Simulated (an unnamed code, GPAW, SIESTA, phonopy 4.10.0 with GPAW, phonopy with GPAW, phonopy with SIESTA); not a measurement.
The system is BN, space group F-43m.

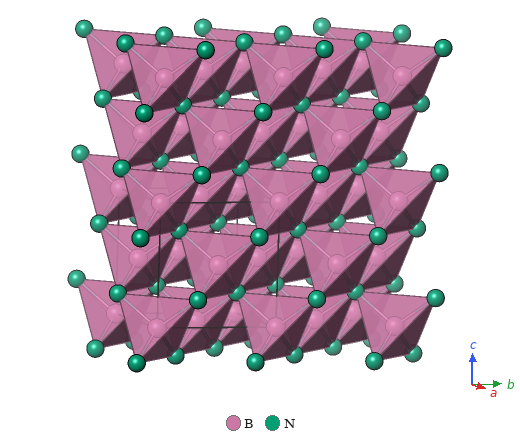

The structure (boron pink, nitrogen teal). 1×2×2 conventional cells are drawn. Some periodic images of atoms are drawn too.

```xyz
2
Lattice="0.0000 1.7894 1.7894 1.7894 0.0000 1.7894 1.7894 1.7894 0.0000" Properties=species:S:1:pos:R:3 pbc="T T T"
B     0.0000    0.0000    0.0000
N     2.6841    2.6841    2.6841
```

Computed with phonopy 4.10.0 with GPAW 26.7.0: DFT LDA, scalar-relativistic, plane waves, GPAW PAW setups. Settings: cutoff 600 eV, smearing width 0.01 eV, 10×10×10 k-mesh, own relaxed cell on, 1×1×1 supercell, displacement 0.02 Å, n displaced cells 2.

No LO-TO term; unit eigenvectors of the mass-weighted matrix.

What does the calculation give for the vibrational modes at Γ?

2 atoms give 6 modes, of which three are translations at zero and 3 are optical. In the optical mode the centre of mass rests, so B takes the share M(N)/(M(B) + M(N)) = 56 % of the kinetic energy. The highest mode in this list at Γ, 1071.4 cm⁻¹, has its largest share on B (56 % of the kinetic energy).

Modes at Γ, with each element's share of the kinetic energy:

| mode | frequency (cm⁻¹) | symmetry | B % | N % |
| --- | --- | --- | --- | --- |
| 1 | 0.0 | T2 | 44 | 56 |
| 2 | 0.0 | T2 | 44 | 56 |
| 3 | 0.0 | T2 | 44 | 56 |
| 4 | 1071.4 | T2 | 56 | 44 |
| 5 | 1071.4 | T2 | 56 | 44 |
| 6 | 1071.4 | T2 | 56 | 44 |

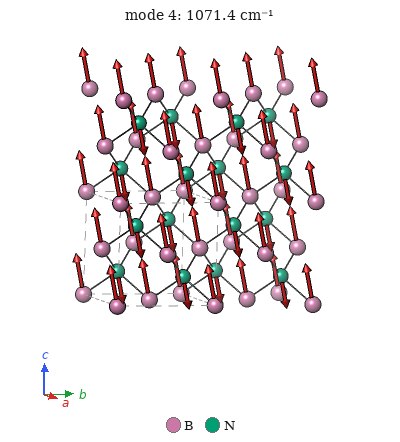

Displacement patterns of mode 4 at Γ; arrows are exaggerated. Bonds to atoms that aren't drawn are left out. 1×2×2 conventional cells are drawn.

Run time: 9.6 s on 4 MPI ranks of Intel Xeon 6975P-C (Granite Rapids), shared host (GPAW, forces on displaced supercells, LDA, BN, 2 atoms, k-mesh 10×10×10, supercell 1×1×1).

[Host names and launcher messages were left out of these logs when they were recorded.]

[Logs are printed without paths, hosts, clocks, repeated set-up lines and the standing remarks that a program may print on its own settings, such as how far it seeks lower states.]

[Hosts, paths, dates, database ids (printed as entryN), source tags and the programs' standing remarks are cut or masked in the printed files.]
